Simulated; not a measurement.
# PtTe₂: reflectivity from infrared to ultraviolet

Moncheite (PtTe₂), trigonal, space group P3̄m1 (No. 164), a = 4.010 Å and c = 5.201 Å. The program computed the response with LDA, from independent transitions between the bands, on a mesh of 15 × 15 × 9 k-points with the bands interpolated in between. The carriers enter as a Drude term with a damping of 0.05 eV, which is set by hand. The field points across the optic axis.

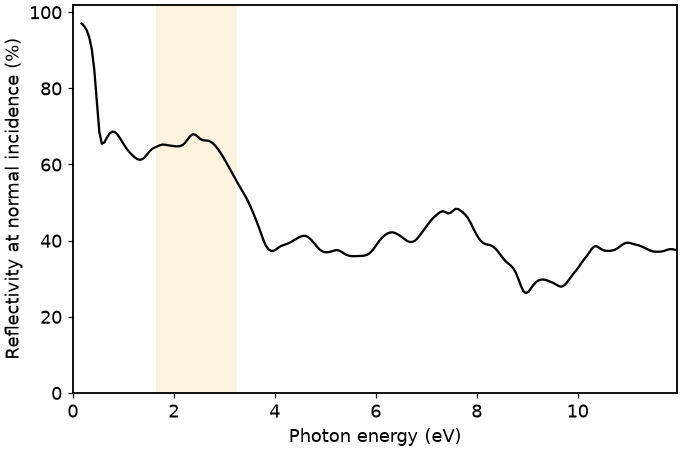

At 0.5 eV the metal reflects 73 % of the light. Within the visible range (shaded) the value runs between 55 and 68 %. Reflectivity falls under one half at 3.5 eV. The carriers alone would have a plasma energy of 4.5 eV; transitions between bands shape the curve as well.

Local fields are left out. Spin–orbit coupling, sizeable for Pt and Te, isn't included.

Cost of the run (SCF, optical response and bands, LDA, Te2Pt, 3 atoms, k-mesh 9×9×6, cutoff 420 eV, dense mesh 15×15×9): 6.5 min of wall time on 4 threads of Arm Neoverse V1, shared host.
